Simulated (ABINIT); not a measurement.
# Elastic calculation of SnAs (part 1 of 3)

- system: SnAs (Fm-3m, 2 atoms in the cell)
- method: Kohn-Sham DFT of a periodic cell, PBEsol, PseudoDojo NC SR PBEsol v0.4.1 standard, no spin polarisation (ABINIT 10.8.3)

The structure derives from an entry of the Crystallography Open Database.

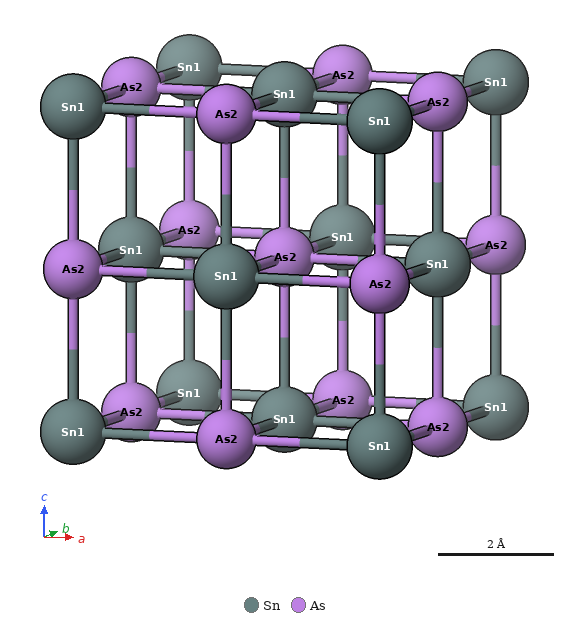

Figure 1. The structure as given in the input (ball-and-stick view of the cell 4 times as large as that of the calculation, set on its symmetry axes, seen slightly off an axis; atoms are numbered from 1 in the order of the input). An atom can appear more than once, as a periodic image. Near neighbours in the periodic cell (some may lie outside the picture): Sn has 6 As at 2.86 Å; As has 6 Sn at 2.86 Å.

### Input file
```
# Datasets
ndtset 2

# Pseudopotentials
pp_dirpath "./"
pseudos "Sn.upf, As.upf"

# Structure
acell 3*1.0 Angstrom
rprim
     0.0000000000     2.8558340900     2.8558340900
     2.8558340900     0.0000000000     2.8558340900
     2.8558340900     2.8558340900     0.0000000000
ntypat 2
znucl 50 33
natom 2
typat 1 2
chkprim 0
chksymtnons 0
tolsym 1.0e-6
xred
            0.0            0.0            0.0
            1/2            1/2            1/2

# Plane-wave basis
ecut 42.0
ecutsm 0.5

# k points
ngkpt 4 4 4
nshiftk 4
shiftk
     0.5000000000     0.5000000000     0.5000000000
     0.5000000000     0.0000000000     0.0000000000
     0.0000000000     0.5000000000     0.0000000000
     0.0000000000     0.0000000000     0.5000000000

# Exchange and correlation
ixc -116133

# Bands and occupations
nband 23
occopt 3
tsmear 0.00183747

# SCF cycle
nstep 80

# Output
prteig 0
prtebands 0
prtwf 0
prtden 0
prtpot 0

# Dataset 1: ground state
kptopt1 1
tolvrs1 1.0e-15
prtwf1 1
tolwfr1 1.0e-14
nbdbuf1 4
nline1 6

# Dataset 2: response at q = 0 to atomic displacements, strain
rfphon2 1
rfstrs2 3
rfatpol2 1 2
rfdir2 1 1 1
getwfk2 1
kptopt2 2
nqpt2 1
qpt2 0.0 0.0 0.0
tolvrs2 1.0e-8
```

### File mrgddb.in
```
merged_DDB
SnAs
2
runo_DS1_DDB
runo_DS2_DDB
```

### File anaddb.abi
```
ddb_filepath "merged_DDB"
output_file "anaddb.abo"
outdata_prefix "ana"
asr 2
chneut 0
dipdip 0
dieflag 0
enunit 0
elaflag 3
instrflag 1
eivec 1
nph1l 1
qph1l 0.0 0.0 0.0 1.0
```

Run as:
```bash
mpirun --bind-to none -np 4 abinit run.abi > log 2>&1
mrgddb < mrgddb.in > mrgddb.log 2>&1
anaddb anaddb.abi > anaddb.log 2>&1
```

### The program's output
```
.Version 10.8.3 of ABINIT
 DATASET    1 : space group Fm -3 m (#225); Bravais cF (face-center cubic)
================================================================================
 Values of the parameters that define the memory need for DATASET  1.
     intxc =       0    ionmov =       0      iscf =       7    lmnmax =       6
     lnmax =       6     mgfft =      48  mpssoang =       3    mqgrid =    3001
     natom =       2  nloc_mem =       1    nspden =       1   nspinor =       1
    nsppol =       1      nsym =      48    n1xccc =    2501    ntypat =       2
    occopt =       3   xclevel =       2
       mpw =        4101          nfft =      110592          nkpt =          10
================================================================================
================================================================================

 DATASET    2 : space group Fm -3 m (#225); Bravais cF (face-center cubic)
================================================================================
 Values of the parameters that define the memory need for DATASET  2 (RF).
     intxc =       0      iscf =       7    lmnmax =       6     lnmax =       6
     mgfft =      48  mpssoang =       3    mqgrid =    3001     natom =       2
  nloc_mem =       1    nspden =       1   nspinor =       1    nsppol =       1
      nsym =      48    n1xccc =    2501    ntypat =       2    occopt =       3
   xclevel =       2
      nfft =      110592          nkpt =         128
================================================================================
================================================================================

--------------------------------------------------------------------------------
------------- Echo of variables that govern the present computation ------------
--------------------------------------------------------------------------------
 -outvars: echo values of preprocessed input variables --------
            acell      1.8897261259E+00  1.8897261259E+00  1.8897261259E+00 Bohr
              amu      1.18710000E+02  7.49215900E+01
          chkprim           0
      chksymtnons           0
             ecut      4.20000000E+01 Hartree
           ecutsm      5.00000000E-01 Hartree
           getwfk1          0
           getwfk2          1
              ixc     -116133
           jdtset        1    2
                       outvar_i_n : Printing only first  50 k-points.
           kptopt1          1
           kptopt2          2
         kptrlatt        4   -4    4     -4    4    4     -4   -4    4
          kptrlen      4.31739543E+01
            natom           2
            nband1         23
            nband2         23
           nbdbuf1          4
           nbdbuf2          2
           ndtset           2
            ngfft          48      48      48
             nkpt1         10
             nkpt2        128
            nline1          6
            nline2          4
             nqpt1          0
             nqpt2          1
            nstep          80
             nsym          48
           ntypat           2
                       prtocc : prtvol=0, do not print more k-points.
           occopt           3
        optdriver1          0
        optdriver2          1
           prtden           0
        prtebands           0
           prteig           0
            prtwf1          1
            prtwf2          0
           rfphon1          0
           rfphon2          1
           rfstrs1          0
           rfstrs2          3
            rprim      0.0000000000E+00  2.8558340900E+00  2.8558340900E+00
                       2.8558340900E+00  0.0000000000E+00  2.8558340900E+00
                       2.8558340900E+00  2.8558340900E+00  0.0000000000E+00
           shiftk      5.00000000E-01  5.00000000E-01  5.00000000E-01
          spgroup         225
           tolsym      1.00000000E-06
           tolvrs1     1.00000000E-15
           tolvrs2     1.00000000E-08
           tolwfr1     1.00000000E-14
           tolwfr2     0.00000000E+00
           tsmear      1.83747000E-03 Hartree
            typat      1  2
                       outvars : Printing only first  50 k-points.
           xangst      0.0000000000E+00  0.0000000000E+00  0.0000000000E+00
                       2.8558340900E+00  2.8558340900E+00  2.8558340900E+00
            xcart      0.0000000000E+00  0.0000000000E+00  0.0000000000E+00
                       5.3967442911E+00  5.3967442911E+00  5.3967442911E+00
             xred      0.0000000000E+00  0.0000000000E+00  0.0000000000E+00
                       5.0000000000E-01  5.0000000000E-01  5.0000000000E-01
            znucl       50.00000   33.00000

================================================================================

 chkinp: Checking input parameters for consistency, jdtset=   1.

 chkinp: Checking input parameters for consistency, jdtset=   2.

================================================================================
== DATASET  1 ==================================================================

--- !DatasetInfo
iteration_state: {dtset: 1, }
dimensions: {natom: 2, nkpt: 10, mband: 23, nsppol: 1, nspinor: 1, nspden: 1, mpw: 4101, }
cutoff_energies: {ecut:  42.0, pawecutdg:  -1.0, }
electrons: {nelect:   2.90000000E+01, charge:   0.00000000E+00, occopt:   3.00000000E+00, tsmear:   1.83747000E-03, }
meta: {optdriver: 0, ionmov: 0, optcell: 0, iscf: 7, paral_kgb: 0, }
...

 Real(R)+Recip(G) space primitive vectors, cartesian coordinates (Bohr,Bohr^-1):
 R(1)=  0.0000000  5.3967443  5.3967443  G(1)= -0.0926485  0.0926485  0.0926485
 R(2)=  5.3967443  0.0000000  5.3967443  G(2)=  0.0926485 -0.0926485  0.0926485
 R(3)=  5.3967443  5.3967443  0.0000000  G(3)=  0.0926485  0.0926485 -0.0926485
 Unit cell volume ucvol=  3.1435872E+02 bohr^3
 Angles (23,13,12)=  6.00000000E+01  6.00000000E+01  6.00000000E+01 degrees

 getcut: wavevector=  0.0000  0.0000  0.0000  ngfft=  48  48  48
         ecut(hartree)=     42.000   => boxcut(ratio)=   2.15578

--- Pseudopotential description ------------------------------------------------
- pspini: atom type   1  psp file is ./Sn.upf
  50.00000  14.00000  180301                  znucl, zion, pspdat
12 -116133 2 -1 1628                          pspcod,pspxc,lmax,lloc,mmax
     nproj     2     2     2

- pspini: atom type   2  psp file is ./As.upf
  33.00000  15.00000  180301                  znucl, zion, pspdat
12 -116133 2 -1 1342                          pspcod,pspxc,lmax,lloc,mmax
     nproj     2     2     2

   1.77588494E+03                                ecore*ucvol(ha*bohr**3)
--------------------------------------------------------------------------------

================================================================================

--- !BeginCycle
iteration_state: {dtset: 1, }
solver: {iscf: 7, nstep: 80, nline: 6, wfoptalg: 0, }
tolerances: {tolwfr: 1.00E-14, tolvrs: 1.00E-15, }
...

     iter   Etot(hartree)      deltaE(h)  residm     vres2
 ETOT  1  -184.51709474618    -1.845E+02 5.543E-02 7.234E+01
 ETOT  2  -184.56667608610    -4.958E-02 2.975E-07 7.871E+00
 ETOT  3  -184.56732297493    -6.469E-04 1.273E-05 1.981E-02
 ETOT  4  -184.56732451262    -1.538E-06 2.056E-08 7.979E-04
 ETOT  5  -184.56732455812    -4.550E-08 1.855E-09 2.782E-05
 ETOT  6  -184.56732456071    -2.591E-09 7.247E-11 1.333E-06
 ETOT  7  -184.56732456087    -1.620E-10 3.964E-12 8.367E-09
 ETOT  8  -184.56732456087     4.150E-12 1.751E-14 3.129E-10
 ETOT  9  -184.56732456086     3.666E-12 8.378E-15 3.899E-11
 ETOT 10  -184.56732456087    -4.945E-12 9.942E-15 2.019E-11
 ETOT 11  -184.56732456088    -5.997E-12 7.898E-15 3.619E-12
 ETOT 12  -184.56732456087     2.842E-12 7.742E-15 8.747E-14
 ETOT 13  -184.56732456088    -6.821E-12 7.720E-15 2.855E-15
 ETOT 14  -184.56732456088    -2.814E-12 7.725E-15 1.104E-16

 At SCF step   14  max residual=  7.72E-15 < tolwfr=  1.00E-14 AND vres2   =  1.10E-16 < tolvrs=  1.00E-15 =>converged.

 Cartesian components of stress tensor (hartree/bohr^3)
  sigma(1 1)= -1.86041091E-05  sigma(3 2)=  0.00000000E+00
  sigma(2 2)= -1.86041091E-05  sigma(3 1)=  0.00000000E+00
  sigma(3 3)= -1.86041091E-05  sigma(2 1)=  0.00000000E+00

--- !ResultsGS
iteration_state: {dtset: 1, }
comment   : Summary of ground state results
lattice_vectors:
- [  0.0000000,   5.3967443,   5.3967443, ]
- [  5.3967443,   0.0000000,   5.3967443, ]
- [  5.3967443,   5.3967443,   0.0000000, ]
lattice_lengths: [   7.63215,    7.63215,    7.63215, ]
lattice_angles: [ 60.000,  60.000,  60.000, ] # degrees, (23, 13, 12)
lattice_volume:   3.1435872E+02
convergence: {deltae: -2.814E-12, res2:  1.104E-16, residm:  7.725E-15, diffor: null, }
etotal    :  -1.84567325E+02
entropy   :   0.00000000E+00
fermie    :   2.17291036E-01
cartesian_stress_tensor: # hartree/bohr^3
- [ -1.86041091E-05,   0.00000000E+00,   0.00000000E+00, ]
- [  0.00000000E+00,  -1.86041091E-05,   0.00000000E+00, ]
- [  0.00000000E+00,   0.00000000E+00,  -1.86041091E-05, ]
pressure_GPa:   5.4735E-01
xred      :
- [  0.0000E+00,   0.0000E+00,   0.0000E+00, Sn]
- [  5.0000E-01,   5.0000E-01,   5.0000E-01, As]
cartesian_forces: # hartree/bohr
- [ -0.00000000E+00,  -0.00000000E+00,  -0.00000000E+00, ]
- [ -0.00000000E+00,  -0.00000000E+00,  -0.00000000E+00, ]
force_length_stats: {min:   0.00000000E+00, max:   0.00000000E+00, mean:   0.00000000E+00, }
...

 Integrated electronic density in atomic spheres:
 ------------------------------------------------
 Atom  Sphere_radius  Integrated_density
    1        2.00000         10.53621290
    2        2.00000         12.32545288
================================================================================

 ----iterations are completed or convergence reached----

 Mean square residual over all n,k,spin=   28.789E-16; max=  77.247E-16
 reduced coordinates (array xred) for    2 atoms
       0.000000000000      0.000000000000      0.000000000000
       0.500000000000      0.500000000000      0.500000000000
 rms dE/dt=  0.0000E+00; max dE/dt=  0.0000E+00; dE/dt below (all hartree)
    1       0.000000000000      0.000000000000      0.000000000000
    2       0.000000000000      0.000000000000      0.000000000000

 cartesian coordinates (angstrom) at end:
    1      0.00000000000000     0.00000000000000     0.00000000000000
    2      2.85583409000000     2.85583409000000     2.85583409000000

 cartesian forces (hartree/bohr) at end:
    1     -0.00000000000000    -0.00000000000000    -0.00000000000000
    2     -0.00000000000000    -0.00000000000000    -0.00000000000000
 frms,max,avg= 0.0000000E+00 0.0000000E+00   0.000E+00  0.000E+00  0.000E+00 h/b

 cartesian forces (eV/Angstrom) at end:
    1     -0.00000000000000    -0.00000000000000    -0.00000000000000
    2     -0.00000000000000    -0.00000000000000    -0.00000000000000
 frms,max,avg= 0.0000000E+00 0.0000000E+00   0.000E+00  0.000E+00  0.000E+00 e/A
 length scales=  1.889726125908  1.889726125908  1.889726125908 bohr
              =  1.000000000000  1.000000000000  1.000000000000 angstroms
 Fermi (or HOMO) energy (hartree) =   0.21729   Average Vxc (hartree)=  -0.40461
 Eigenvalues (hartree) for nkpt=  10  k points:
 kpt#   1, nband= 23, wtk=  0.09375, kpt= -0.1250 -0.2500  0.0000 (reduced coord)
  -1.08305   -1.08305   -1.08286   -1.08284   -1.08284   -0.56902   -0.56851   -0.56829
  -0.56786   -0.56777   -0.23886    0.02655    0.15654    0.16473    0.24976    0.30719
   0.38818    0.39721    0.42065    0.52223    0.53190    0.61859    0.64868
      occupation numbers for kpt#   1
   2.00000    2.00000    2.00000    2.00000    2.00000    2.00000    2.00000    2.00000
   2.00000    2.00000    2.00000    2.00000    2.00000    2.00000    0.00000    0.00000
   0.00000    0.00000    0.00000    0.00000    0.00000    0.00000    0.00000
 prteigrs : prtvol=0 or 1, do not print more k-points.

--- !EnergyTerms
iteration_state     : {dtset: 1, }
comment             : Components of total free energy in Hartree
kinetic             :  1.23137582471989E+02
hartree             :  4.64846564471681E+01
xc                  : -4.53485649805891E+01
Ewald energy        : -1.10618301332254E+02
psp_core            :  5.64923063924796E+00
local_psp           : -1.29412507378046E+02
non_local_psp       : -7.44589970791995E+01
internal            : -1.84566901211684E+02
'-kT*entropy'       : -4.23349198459614E-04
total_energy        : -1.84567324560882E+02
total_energy_eV     : -5.02233275701350E+03
band_energy         : -1.63024834497719E+01
...

 Cartesian components of stress tensor (hartree/bohr^3)
  sigma(1 1)= -1.86041091E-05  sigma(3 2)=  0.00000000E+00
  sigma(2 2)= -1.86041091E-05  sigma(3 1)=  0.00000000E+00
  sigma(3 3)= -1.86041091E-05  sigma(2 1)=  0.00000000E+00

-Cartesian components of stress tensor (GPa)         [Pressure=  5.4735E-01 GPa]
- sigma(1 1)= -5.47351786E-01  sigma(3 2)=  0.00000000E+00
- sigma(2 2)= -5.47351786E-01  sigma(3 1)=  0.00000000E+00
- sigma(3 3)= -5.47351786E-01  sigma(2 1)=  0.00000000E+00

================================================================================
== DATASET  2 ==================================================================

--- !DatasetInfo
iteration_state: {dtset: 2, }
dimensions: {natom: 2, nkpt: 128, mband: 23, nsppol: 1, nspinor: 1, nspden: 1, mpw: 4101, }
cutoff_energies: {ecut:  42.0, pawecutdg:  -1.0, }
electrons: {nelect:   2.90000000E+01, charge:   0.00000000E+00, occopt:   3.00000000E+00, tsmear:   1.83747000E-03, }
meta: {optdriver: 1, rfphon: 1, rfstrs: 3, }
...

 mkfilename : getwfk/=0, take file _WFK from output of DATASET   1.

 Real(R)+Recip(G) space primitive vectors, cartesian coordinates (Bohr,Bohr^-1):
 R(1)=  0.0000000  5.3967443  5.3967443  G(1)= -0.0926485  0.0926485  0.0926485
 R(2)=  5.3967443  0.0000000  5.3967443  G(2)=  0.0926485 -0.0926485  0.0926485
 R(3)=  5.3967443  5.3967443  0.0000000  G(3)=  0.0926485  0.0926485 -0.0926485
 Unit cell volume ucvol=  3.1435872E+02 bohr^3
 Angles (23,13,12)=  6.00000000E+01  6.00000000E+01  6.00000000E+01 degrees
 setup1 : take into account q-point for computing boxcut.

 getcut: wavevector=  0.0000  0.0000  0.0000  ngfft=  48  48  48
         ecut(hartree)=     42.000   => boxcut(ratio)=   2.15578
--------------------------------------------------------------------------------

 symkchk : k-point set has full space-group symmetry.

 ==>  initialize data related to q vector <==

 The list of irreducible perturbations for this q vector is:
    1)    idir= 1    ipert=   1
    2)    idir= 1    ipert=   2
    3)    idir= 1    ipert=   5
    4)    idir= 2    ipert=   5
    5)    idir= 3    ipert=   5
    6)    idir= 1    ipert=   6
    7)    idir= 2    ipert=   6
    8)    idir= 3    ipert=   6

================================================================================

 The perturbation idir=   2  ipert=   1 is
 symmetric of a previously calculated perturbation.
 So, its SCF calculation is not needed.

 The perturbation idir=   3  ipert=   1 is
 symmetric of a previously calculated perturbation.
 So, its SCF calculation is not needed.
```

The PBEsol elastic-constant run behind this (2 atoms in its input) needed 5.8 min on 4 MPI ranks of Intel Xeon Platinum 8259CL (Skylake/Cascade Lake). The host was shared with other jobs, which can slow a run.
